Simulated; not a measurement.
# Ca: 5 runs along one coordinate

System: Ca (P6₃/mmc, 2 atoms in the cell).
Method: DFT r2SCAN, scalar-relativistic, plane waves, PAW, no spin polarisation.

The 5 runs differ only in the geometry, by a strain of the cell at fixed fractional positions. Against run 3, the strain is εzz = η. The structure derives from an entry of the Crystallography Open Database.

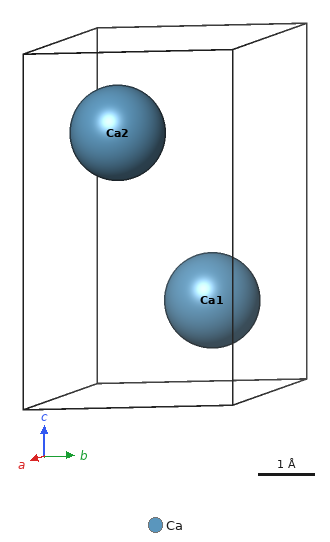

Figure 1. The structure of run 3 (spheres-only view of the cell of the calculation, seen slightly off an axis; atoms are numbered from 1 in the order of the input). An atom can appear more than once, as a periodic image.

### Input of run 3
```yaml
crystal:
  lattice:
    - [3.860599535, 0.0, 0.0]
    - [-1.9302997675, 3.3433772711, 0.0]
    - [0.0, 0.0, 6.52]
  atoms:
    - { symbol: Ca, position: [0.3333333333, 0.6666666667, 0.25] }
    - { symbol: Ca, position: [0.6666666667, 0.3333333333, 0.75] }
basis:
  ecutwfc: 500
kpoints:
  mp_grid: { grid: [12, 12, 8] }
hamiltonian:
  xc: r2scan
scf:
  occupations: { method: gaussian, width: 0.15 }
output:
  forces: true
  stress: true
  eigenvalues: true
```

Command:
```bash
dft run input.yaml --threads 1 --pin off --max-ram 2560MiB --backend cpu --events-out ev --progress --plain --runs-dir out
```

Lattice vectors (Å) and fractional positions of run 3:
```
   3.860600    0.000000    0.000000
  -1.930300    3.343377    0.000000
   0.000000    0.000000    6.520000
Ca  0.333333  0.666667  0.250000
Ca  0.666667  0.333333  0.750000
```

Run 2 differs from it as follows:
```diff
-    - [0.0, 0.0, 6.52]
+    - [0.0, 0.0, 6.4222]
```

### Results, with one run withheld

```tsv
run	strain parameter η (%)	free energy per atom, from the lowest run given (meV)	pressure (GPa)
1	−3.0000	4.87	1.22
2	−1.5000	?	?
3	0.0000	0.00	0.56
4	1.5000	1.70	0.27
5	3.0000	5.91	0.01
```

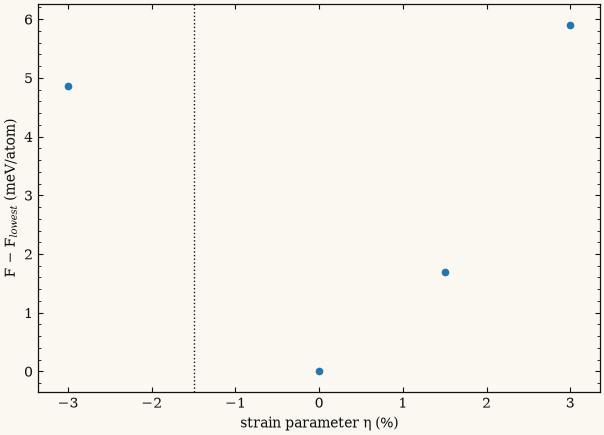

Figure 2. Free energy per atom of the runs given; the dotted line marks run 2.

Fit the runs given and predict run 2.

A quadratic polynomial in the coordinate, fitted to the 4 runs given, misses them by at most 0.05 meV per atom. With x = η − 0.3750, it reads F = 0.19074 + 0.62418 x + 0.59515 x² (meV per atom). At run 2 it gives 1.11 meV per atom, and the run itself gives 0.99. The fit has its minimum at η = −0.1494 %.

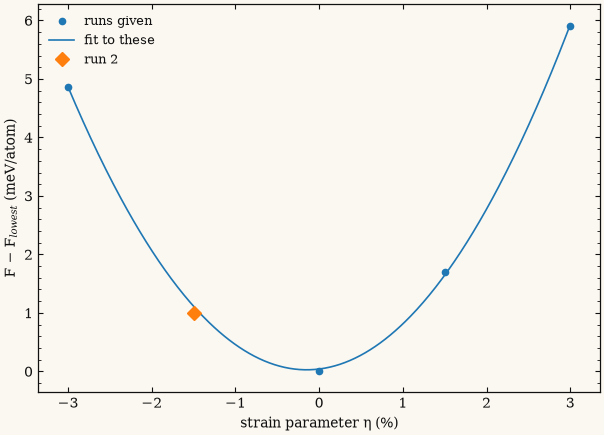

Figure 3. The fit and the withheld run.

### Output, shortened to warnings, some set-up lines, iterations and results (run 2)
```
Basis set: ecut = 500 eV, 2081 PW (Γ), exchange–correlation on 120×120×192 points (64 copies of the dense FFT grid, shifted against one another)
Symmetry: 24 space group operations
k-points: 95 of 1152
Initial density: superposition of atomic densities (neutral atoms: chi_scale 0, normalization atom), corrected by the library's trained network
[...]
SCF iter   1: F=—  HF=-3643.297947 eV  |F-HF|=—  |Δ(HF+E_count)|=         —  Δρ=4.73e-3  dr2=2.23e-2  dr2_τ=2.40e-3  ethr=1.77e-3  ⟨swp⟩=6.7  Hψ=8225  notcnv=0
SCF iter   2: F=—  HF=-3643.336044 eV  |F-HF|=—  |Δ(HF+E_count)|=   3.81e-2  Δρ=2.62e-3  dr2=8.75e-3  dr2_τ=1.28e-4  ethr=1.12e-4  ⟨swp⟩=2.1  Hψ=3071  notcnv=0
SCF iter   3: F=—  HF=-3643.334942 eV  |F-HF|=—  |Δ(HF+E_count)|=   1.10e-3  Δρ=7.09e-4  dr2=9.07e-4  dr2_τ=3.40e-5  ethr=4.38e-5  ⟨swp⟩=2.7  Hψ=2179  notcnv=0
SCF iter   4: F=—  HF=-3643.334856 eV  |F-HF|=—  |Δ(HF+E_count)|=   8.60e-5  Δρ=1.29e-4  dr2=6.84e-6  dr2_τ=1.69e-6  ethr=4.53e-6  ⟨swp⟩=3.0  Hψ=2353  notcnv=0
SCF iter   5: F=—  HF=-3643.334864 eV  |F-HF|=—  |Δ(HF+E_count)|=   8.64e-6  Δρ=1.91e-5  dr2=2.82e-7  dr2_τ=5.06e-8  ethr=3.42e-8  ⟨swp⟩=2.0  Hψ=2322  notcnv=0
SCF iter   6: F=-3643.334865 eV  HF=-3643.334865 eV  |F-HF|=6.11e-9  |Δ(HF+E_count)|=   4.73e-7  Δρ=4.18e-6  dr2=1.08e-8  dr2_τ=1.40e-9  ethr=5.00e-10  ⟨swp⟩=6.2  Hψ=7163  …
SCF 1 converged in 6 iterations: F = -3643.334865 eV  dr2 = 1.08e-8
SCF converged after 6 iterations
Free energy (F): -3643.334865 eV
Harris-Foulkes:  -3643.334865 eV  (|F-HF|=6.11e-9)
Internal energy: -3643.309127 eV  (E = F + TS)
E sigma→0 (E₀):  -3643.321996 eV
Entropy (-TS):   -0.025738 eV (-12.869 meV/atom)
Fermi energy:    5.166751 eV
--- Per-component energies (eV) ---
  E_band       = -364.428701
  E_kinetic    = 550.683766
  E_local      = -1682.332159  (includes V_loc(G=0)·N_el)
  E_nonlocal   = 126.415244
  E_hartree    = 561.366258
  E_xc         = -269.923195
  E_vxc        = -382.721519  (∫ρ·V_xc dr)
  E_paw        = -1727.389371  (= ΣΔE_a)
  E_vpaw       = -122.357323  (= ΣTr[D̂ρ^β])
  E_aug_tail   = -0.000008  (compensation charges beyond the density's cutoff)
  E_vtau       = 23.151611  (kinetic-family band-sum trace: ∫τ·v_τ [+ j·A + Jᵃ·Aᵃ] dr)
  E_ewald      = -1201.688332
  E_core_change = -0.441331  (= ΣΔE_core)
  E_smearing   = -0.025738  (= −TS)
  E_closure    = 0.000000  (closes the sum)
  Σ components = -3643.334865   (vs F -3643.334865, Δ=0.00e0)
--- Forces (eV/Å), atoms counted from 1 ---
  atom   1  Ca     0.00000000    -0.00000000    -0.00000000
  atom   2  Ca     0.00000000     0.00000000     0.00000000
  max |Σ_I F_I| component: 0.00e0 eV/Å
--- Stress (GPa, compression-positive) ---
        1.003363      -0.000000       0.000000
       -0.000000       1.003363       0.000000
        0.000000       0.000000       0.609312
  P = ⅓ Tr σ = 0.8720 GPa (8.720 kbar)
```

Timing: 5 timed runs behind this (r2SCAN single point; inputs of 2 atoms) needed 7.5 to 12 s of wall time each (median 9.3 s), on one thread of virtual AMD Turin (Zen 5). The hosts were shared with other jobs. The program was a development build.
